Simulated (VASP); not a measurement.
# Which magnetic order does FeGe take?

Is FeGe a ferromagnet or an antiferromagnet at this level? The start is a cell from a database of measured crystal structures.

Method: PBE, DFT+U (Fe d 3 eV), spin-polarised from a ferromagnetic start; plane waves and PAW (Ge, Fe), in the first sound run; inputs show where later runs differ, in VASP 6.6.1.

The database entry behind the starting cell differs from later determinations by our own check (about 0.2 % short), so it need not match the best structure at ambient conditions.

**1. The starting structure**

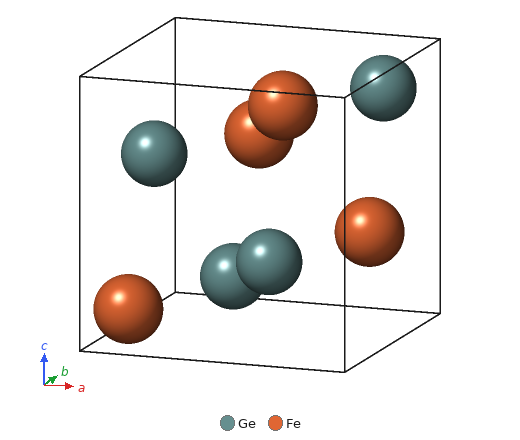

The cell as given, slightly off an axis (germanium teal, iron orange).

**2. Relax in the ferromagnetic state**

All later runs share one geometry, relaxed here from a start with parallel moments.

INCAR

```
SYSTEM = FeGe
PREC = Normal
ENCUT = 350
EDIFF = 1E-05
NELM = 120
ISMEAR = 0
SIGMA = 0.05
LREAL = .FALSE.
ALGO = Normal
GGA = PE
NBANDS = 43
ISPIN = 2
MAGMOM = 0 0 0 0 3 3 3 3
LDAU = .TRUE.
LDAUTYPE = 2
LDAUL = -1 2
LDAUU = 0 3
LDAUJ = 0 0
LDAUPRINT = 1
LASPH = .TRUE.
LMAXMIX = 4
LORBIT = 11
LWAVE = .FALSE.
LCHARG = .FALSE.
IBRION = 2
NSW = 30
ISIF = 3
EDIFFG = -0.02
POTIM = 0.4
```

POSCAR

```
FeGe
1.0
    4.6890000000      0.0000000000      0.0000000000
    0.0000000000      4.6890000000      0.0000000000
    0.0000000000      0.0000000000      4.6890000000
Ge Fe
4 4
Direct
    0.1580000000      0.3420000000      0.6580000000
    0.3420000000      0.6580000000      0.1580000000
    0.6580000000      0.1580000000      0.3420000000
    0.8420000000      0.8420000000      0.8420000000
    0.8650000000      0.6350000000      0.3650000000
    0.6350000000      0.3650000000      0.8650000000
    0.3650000000      0.8650000000      0.6350000000
    0.1350000000      0.1350000000      0.1350000000
```

KPOINTS

```
Automatic mesh
0
Gamma
4 4 4
0 0 0
```

The projector-augmented-wave data sets are Ge and Fe (PBE family, release 64).

Launch:

```sh
$ mpirun -np 1 vasp_std
```

The log of the run:

```text
[banner, memory and clock lines left out]
running    1 mpi-ranks, on    1 nodes
 distrk:  each k-point on    1 cores,    1 groups
 distr:  one band on    1 cores,    1 groups

 POSCAR found type information on POSCAR GeFe
 POSCAR found :  2 types and       8 ions
 LDA part: xc-table for (Slater+PW92), standard interpolation
 POSCAR, INCAR and KPOINTS ok, starting setup
 FFT: planning ... GRIDC
 FFT: planning ... GRID_SOFT
 FFT: planning ... GRID
 WAVECAR not read
 entering main loop
       N       E                     dE             d eps       ncg     rms          rms(c)
DAV:   1     0.297062914570E+03    0.29706E+03   -0.14718E+04  1892   0.887E+02
DAV:   2    -0.216474884299E+02   -0.31871E+03   -0.29783E+03  1904   0.248E+02
DAV:   3    -0.440155772934E+02   -0.22368E+02   -0.21109E+02  2245   0.800E+01
DAV:   4    -0.445346501650E+02   -0.51907E+00   -0.51282E+00  2232   0.121E+01
DAV:   5    -0.445402040862E+02   -0.55539E-02   -0.55505E-02  2202   0.105E+00    0.255E+01
DAV:   6    -0.463429219098E+02   -0.18027E+01   -0.44310E+01  2310   0.909E+01    0.266E+01
DAV:   7    -0.404806918593E+02    0.58622E+01   -0.16861E+01  2207   0.585E+01    0.814E+00
DAV:   8    -0.406496708557E+02   -0.16898E+00   -0.13368E+00  2388   0.518E+00    0.435E+00
DAV:   9    -0.406550876757E+02   -0.54168E-02   -0.27234E-01  2775   0.419E+00    0.164E+00
DAV:  10    -0.407035249957E+02   -0.48437E-01   -0.88213E-02  2844   0.196E+00    0.782E-01
DAV:  11    -0.407290806387E+02   -0.25556E-01   -0.35076E-02  2723   0.914E-01    0.551E-01
DAV:  12    -0.407448962754E+02   -0.15816E-01   -0.31224E-02  2578   0.818E-01    0.309E-01
DAV:  13    -0.407480585375E+02   -0.31623E-02   -0.48258E-03  2321   0.547E-01    0.178E-01
DAV:  14    -0.407487205376E+02   -0.66200E-03   -0.10202E-03  2443   0.246E-01    0.983E-02
DAV:  15    -0.407490695058E+02   -0.34897E-03   -0.12760E-03  2897   0.233E-01    0.527E-02
DAV:  16    -0.407491023168E+02   -0.32811E-04   -0.14947E-04  2238   0.792E-02    0.245E-02
DAV:  17    -0.407491119868E+02   -0.96700E-05   -0.18590E-05  1250   0.373E-02
   1 F= -.40749112E+02 E0= -.40746789E+02  d E =-.407491E+02  mag=     8.8793
 curvature:   0.00 expect dE= 0.000E+00 dE for cont linesearch  0.000E+00
 trial: gam= 0.00000 g(F)=  0.243E-01 g(S)=  0.100E+01 ort = 0.000E+00 (trialstep = 0.100E+01)
 search vector abs. value=  0.102E+01
 bond charge predicted
       N       E                     dE             d eps       ncg     rms          rms(c)
DAV:   1    -0.472034161034E+02   -0.64543E+01   -0.82764E+01  2079   0.971E+01    0.235E+01
DAV:   2    -0.494661099646E+02   -0.22627E+01   -0.60577E+01  2197   0.105E+02    0.279E+01
DAV:   3    -0.410707370530E+02    0.83954E+01   -0.14689E+01  2286   0.516E+01    0.652E+00
DAV:   4    -0.411733643431E+02   -0.10263E+00   -0.12029E+00  2118   0.563E+00    0.366E+00
DAV:   5    -0.410987548253E+02    0.74610E-01   -0.18908E-01  2828   0.289E+00    0.116E+00
DAV:   6    -0.411015481938E+02   -0.27934E-02   -0.22624E-02  2372   0.139E+00    0.455E-01
DAV:   7    -0.411035477914E+02   -0.19996E-02   -0.51321E-03  2854   0.610E-01    0.273E-01
DAV:   8    -0.411031860085E+02    0.36178E-03   -0.99933E-04  2698   0.322E-01    0.127E-01
DAV:   9    -0.411032251357E+02   -0.39127E-04   -0.34313E-04  2747   0.141E-01    0.764E-02
DAV:  10    -0.411032495394E+02   -0.24404E-04   -0.17020E-04  2121   0.135E-01    0.313E-02
DAV:  11    -0.411032511581E+02   -0.16187E-05   -0.18535E-05  1171   0.318E-02
   2 F= -.41103251E+02 E0= -.41099765E+02  d E =-.354139E+00  mag=     9.2654
[...]
3 F= -.41127472E+02 E0= -.41125176E+02  d E =-.378360E+00  mag=     9.1569
[...]
4 F= -.41127427E+02 E0= -.41125118E+02  d E =-.378315E+00  mag=     9.1580
[...]
5 F= -.41134524E+02 E0= -.41132304E+02  d E =-.709765E-02  mag=     9.1581
[...]
6 F= -.41138304E+02 E0= -.41136219E+02  d E =-.108779E-01  mag=     9.1584
 curvature:  -1.19 expect dE=-0.384E-03 dE for cont linesearch -0.324E-04
 ZBRENT: extrapolating
 opt :   2.3025  next Energy=   -41.138336 (dE=-0.109E-01)
 bond charge predicted
       N       E                     dE             d eps       ncg     rms          rms(c)
DAV:   1    -0.411382561622E+02    0.50176E-04   -0.13048E-02  1952   0.439E-01    0.777E-02
DAV:   2    -0.411383382510E+02   -0.82089E-04   -0.15519E-04  2232   0.693E-02    0.365E-02
DAV:   3    -0.411383522294E+02   -0.13978E-04   -0.70499E-06  1116   0.145E-02    0.901E-03
DAV:   4    -0.411383529564E+02   -0.72697E-06   -0.12910E-06   985   0.110E-02
   7 F= -.41138353E+02 E0= -.41136281E+02  d E =-.109265E-01  mag=     9.1583
 curvature:  -1.15 expect dE=-0.164E-03 dE for cont linesearch -0.120E-06
 trial: gam=-0.00989 g(F)=  0.662E-04 g(S)=  0.766E-04 ort = 0.314E-04 (trialstep = 0.123E+01)
 search vector abs. value=  0.143E-03
 reached required accuracy - stopping structural energy minimisation
```

Elapsed: 1.9 min, on 1 MPI rank of Intel Xeon 6975P-C (Granite Rapids), shared host; peak memory 0.17 GiB.

The logs omit lines about the potential files and the build; timing stands in the text.

[end of part 1 of 6]

[Lines on the potential files, build, host, timing and source positions are cut from VASP's logs without a mark.]

[Logs are printed without paths, hosts, clocks, repeated set-up lines and the standing remarks that a program may print on its own settings, such as how far it seeks lower states.]

[Hosts, paths, dates, database ids (printed as entryN), source tags and the programs' standing remarks are cut or masked in the printed files.]

[Runs that stopped without an error message from VASP are left out.]

[In band tables of VASP the shares of atoms and orbitals are scaled to a sum of 1 inside the atoms' spheres.]
